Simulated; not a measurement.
# LaAuSb₂ seen along its three axes

LaAuSb₂ in the tetragonal space group P4/nmm, with a = 4.448 Å and c = 10.722 Å. This is the relaxed structure, by r²SCAN.

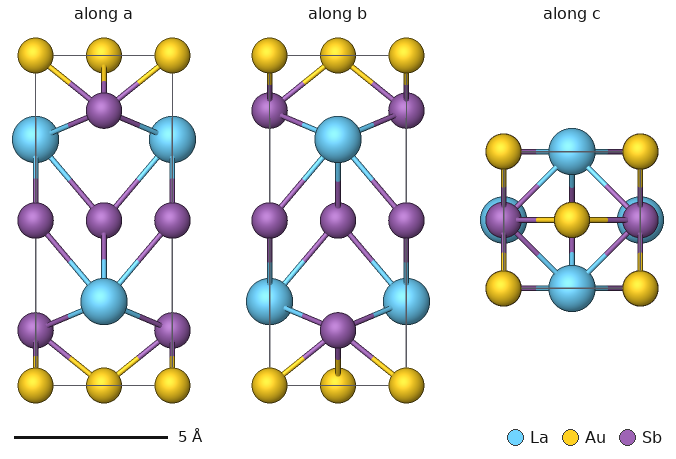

Down c the outline of the cell is a square, 4.45 Å on a side. The other two views show the cell's height c = 10.72 Å.

Atoms that lie behind one another merge in such a view: the 23 balls drawn show at 15 places down a, 15 places down b and 9 places down c.

Measured cost: 2.9 min on 4 threads of Arm Neoverse V1, shared host (cell relaxation, r2SCAN, LaSb2Au, 8 atoms, k-mesh 8×8×4, cutoff 500 eV).
